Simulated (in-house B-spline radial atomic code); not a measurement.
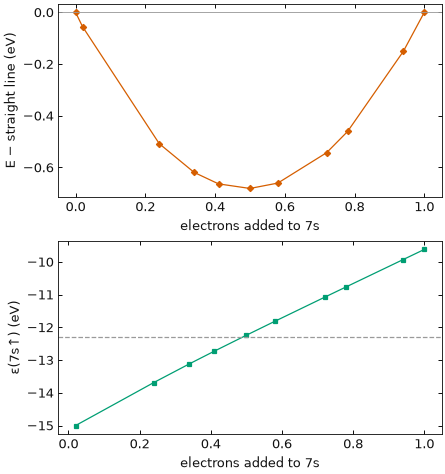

The calculation used an in-house B-spline radial code at this level: scalar-relativistic (spin-free one-electron X2C) revTPSS, spin-polarised, spherical fractional occupations, Fermi nucleus, basis-set limit. The occupation of the 7s shell is varied from Es²⁺ ([Rn] 5f11 (high spin)) to Es⁺ ([Rn] 5f11 7s1 (high spin)), with spherical fractional occupations. The plot shows the total energy less the straight line between the end points, and the eigenvalue of 7s↑ (the dashed line is minus the energy to take the whole electron out).

### What does the shape say about the method?

The curve is convex (below the straight line), with the largest deviation among the points computed, −0.68 eV, at 0.5. The end points differ by 12.3 eV, the energy to take the electron out. The eigenvalue, which is the slope of the energy (Janak's theorem), moves from −15.0 eV at 0.02 to −9.62 eV at 1; for a straight line it would stay constant, and a parabola would sag by an eighth of this change, scaled to a whole electron, 0.69 eV. Convexity is the delocalisation error: fractional charges are too low in energy.

Timing: 11 timed runs behind this took 0.42 to 0.45 s of wall time each (median 0.43 s), on one thread (processor not recorded).
